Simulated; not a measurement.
# TmCu (Pm-3m): relaxing the cell for a phonon run, part 2 of 2

Aim: bring TmCu (Pm-3m) to small forces and stress, as phonons need.

DFT LDA, scalar-relativistic, plane waves, PAW.

So far. Step 5 (The orders compared): The start carried on is the antiferromagnetic, q = (0, 0, 0.5) one. Step 6 (A coarse first look): The coarse mesh shows no gap and a pressure of -2.8 GPa.

In doubt: a part-filled 4f shell, where there is one, can sit in one of many states, so energies may not be the lowest and differences between runs may mislead; derivatives with an open 4f shell can jump between states, which bears on forces and vibrations.

## 7. Relaxation (continued)

Step by step:

```tsv
step	energy less that of the first step (eV)	largest force component (eV/Å)	pressure (GPa)	volume (Å³)
1	0.0000	0.0000	-2.88	77.54
2	-0.0244	0.0000	1.77	72.44
3	-0.0330	0.0000	-0.13	74.30
4	-0.0331	0.0000	-0.01	74.16
5*	-0.0318	0.0000	-0.01	74.16
```

Relaxation steps marked * repeat the geometry before them on a plane-wave basis chosen anew for their cell, so energy and pressure can jump there.

The run keeps the 16 symmetry operations that it works with, so distortions that break them were not tested.

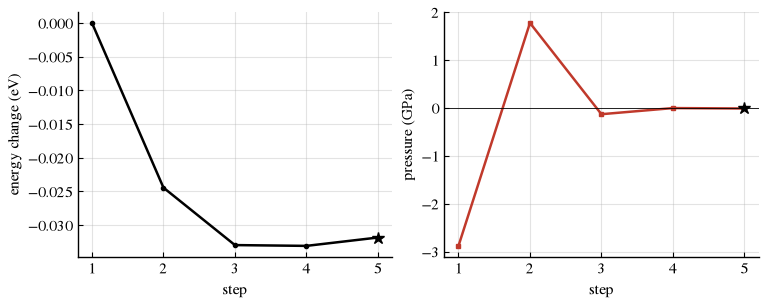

Energy and pressure along the relaxation. Stars mark steps on a basis chosen anew.

```tsv
cell as run	before	after	change
a (Å)	3.384	3.330	-1.6 %
b (Å)	3.384	3.330	-1.6 %
c (Å)	6.769	6.686	-1.2 %
volume (Å³/atom)	19.38	18.54	-4.4 %
```

Final coordinates:

```cif
data_structure
_symmetry_space_group_name_H-M 'P 1'
_symmetry_Int_Tables_number 1
_cell_length_a 3.3305
_cell_length_b 3.3305
_cell_length_c 6.6862
_cell_angle_alpha 90.000
_cell_angle_beta 90.000
_cell_angle_gamma 90.000
_cell_volume 74.16
loop_
_atom_site_label
_atom_site_type_symbol
_atom_site_fract_x
_atom_site_fract_y
_atom_site_fract_z
_atom_site_occupancy
Tm1 Tm 0.50000 0.50000 0.25000 1
Tm2 Tm 0.50000 0.50000 0.75000 1
Cu3 Cu 0.00000 0.00000 0.00000 1
Cu4 Cu 0.00000 0.00000 0.50000 1
```

Numbers from this step:

```
absolute magnetization : 2.679 μB
site moments           : 1.312, -1.312, -2.91e-9, -2.91e-9 μB
pressure               : -0.01350 GPa
volume per atom        : 18.54 Å³
```

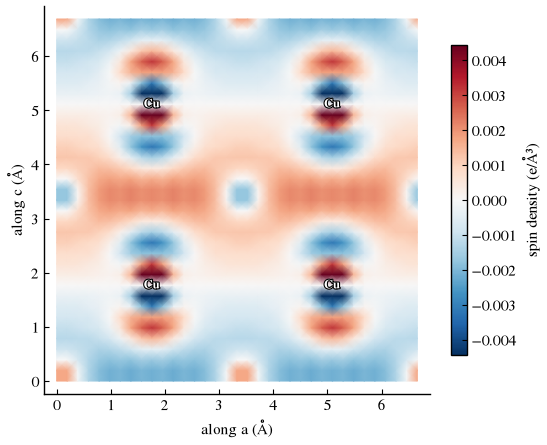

Spin density in the ac plane at fractional y = 0.000, with atoms of Cu within 0.2 Å of it. The map starts off the cell's origin, so that atoms lie inside it.

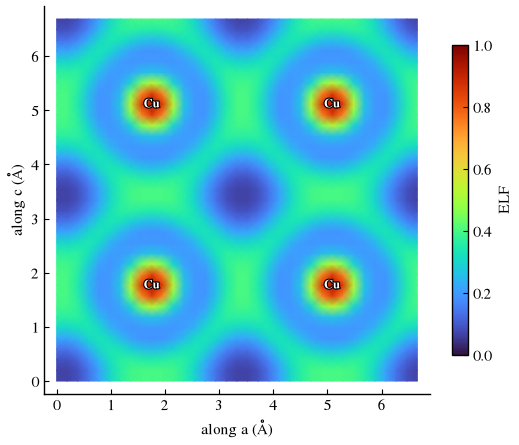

ELF in the ac plane at fractional y = 0.000, with atoms of Cu within 0.2 Å of it. It is the smooth field of the valence electrons, not physical close to the nuclei. The map starts off the cell's origin, so that atoms lie inside it.

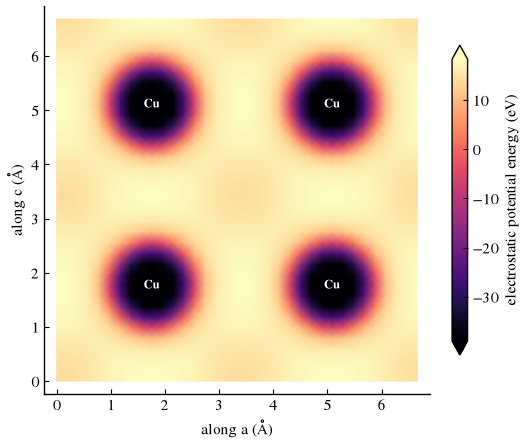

Electrostatic potential energy in the ac plane at fractional y = 0.000, with atoms of Cu within 0.2 Å of it. With pseudopotentials it is smooth inside the atoms' cores, unlike the true potential. The map starts off the cell's origin, so that atoms lie inside it.

In this step the volume went from 19.38 to 18.54 Å³/atom.

## 8. Tight relaxation

Phonons need a cell at rest on their own settings, so the relaxation is repeated with tight tolerances on forces and stress on the k mesh and occupations of the first response run.

input.yaml

```yaml
crystal:
  lattice:
    - [3.3304500828, 0.0, 0.0]
    - [0.0, 3.3304500828, 0.0]
    - [0.0, 0.0, 6.6862257415]
  atoms:
    - { symbol: Tm, position: [0.5, 0.5, 0.25], spin: 1.44 }
    - { symbol: Tm, position: [0.5, 0.5, 0.75], spin: -1.44 }
    - { symbol: Cu, position: [0.0, 0.0, 0.0] }
    - { symbol: Cu, position: [0.0, 0.0, 0.5] }
kpoints:
  mp_grid: { grid: [12, 12, 6] }
hamiltonian:
  xc: lda
scf:
  occupations: { method: gaussian, width: 0.15 }
output:
  forces: true
  stress: true
  eigenvalues: true
  populations: true
magnetization:
  spin_polarized: true
relax:
  adjacent_minimum: "off"
  f_tol: 0.001
  max_steps: 60
  cell: { stress_tol: 0.01 }
```

The run is started by

```bash
$ dft run input.yaml --threads 4 --pin off --max-ram 14336MiB --backend cpu --events-out ev --progress --plain --runs-dir out
```

Numbers of over 12 decimals in the logs are rounded to 6 here.

Output:

```text
[...]
Crystal: 4 atoms, lattice volume = 74.163 Å³
Basis set: ecut = 420 eV, 1447 PW (Γ)
Bands: 53, of which v1, the nominal top of the filled ones, is band 42 counted from 1 (41 counted from 0)
Symmetry: 16 space group operations
[...]
k-points: 112 of 864
[...]
- { symbol: Tm, position: [0.500000, 0.500000, 0.750000] }
    - { symbol: Cu, position: [0, 0, 9.374374390982537e-7] }
    - { symbol: Cu, position: [0, 0, 0.499999] }
--- Löwdin populations: 4 sites ---
  site symbol       q [e]    m [muB]
     0     Tm     23.5210     1.2648
     1     Tm     23.5210    -1.2648
     2     Cu     18.3965     0.0000
     3     Cu     18.3965     0.0000
  spilling = 0.001965 (of n_electrons = 84.000000)
[key lines of the parts left out:]
SCF converged after 14 iterations
Magnetization: 0.0000 μB (42.0000 up, 42.0000 down)
Free energy (F): -38476.699316 eV
Fermi energy:    15.229660 eV
P = ⅓ Tr σ = 0.0003 GPa (0.003 kbar)
```

The job ended after 3.5 min (4 threads of Arm Neoverse N1, shared host; peak memory 0.95 GiB).

Little changed from the start: no atom moved by 0.005 Å and no cell edge by 0.1 %.

This step gave:

```
absolute magnetization : 2.670 μB
site moments           : 1.314, -1.314, -2.76e-8, -2.76e-8 μB
pressure               : 2.57e-4 GPa
volume per atom        : 18.58 Å³
```

The largest force component left is 0.015 meV/Å and the pressure is 0.000 GPa, within the tolerances set. The cell now holds 18.58 Å³/atom. Within 0.01 Å the structure now has space group P4/mmm, not the Pm-3m of the start.

## 9. Summary of results

```
space group after relaxation (within 0.01 Å) : P4/mmm
lattice constant a                           : 3.333 Å
lattice constant b                           : 3.333 Å
lattice constant c                           : 3.345 Å
volume per atom                              : 18.6 Å³
```

In words: The largest force component left is 0.015 meV/Å and the pressure is 0.000 GPa, within the tolerances set. The cell now holds 18.58 Å³/atom. Within 0.01 Å the structure now has space group P4/mmm, not the Pm-3m of the start. The relaxation keeps the symmetry of its start, so it says nothing on stability against lower symmetry. The magnetic order is imposed (antiferromagnetic, q = (0, 0, 0.5), in the reciprocal basis of the primitive cell) and the runs use its cell of 4 atoms, a multiple of the chemical cell, so that Γ here also holds zone-boundary modes of the chemical cell; it can lower the symmetry of the database entry. The magnetic state is the one that the run reached from its starting moments; a lower one was not ruled out. The 4f shell is treated without a U, so valence and screening may be off. Spin-orbit coupling is left out, which can matter for the heavy elements here.

[Logs are printed without paths, hosts, clocks, repeated set-up lines and the standing remarks that a program may print on its own settings, such as how far it seeks lower states.]

[Hosts, paths, dates, database ids (printed as entryN), source tags and the programs' standing remarks are cut or masked in the printed files.]
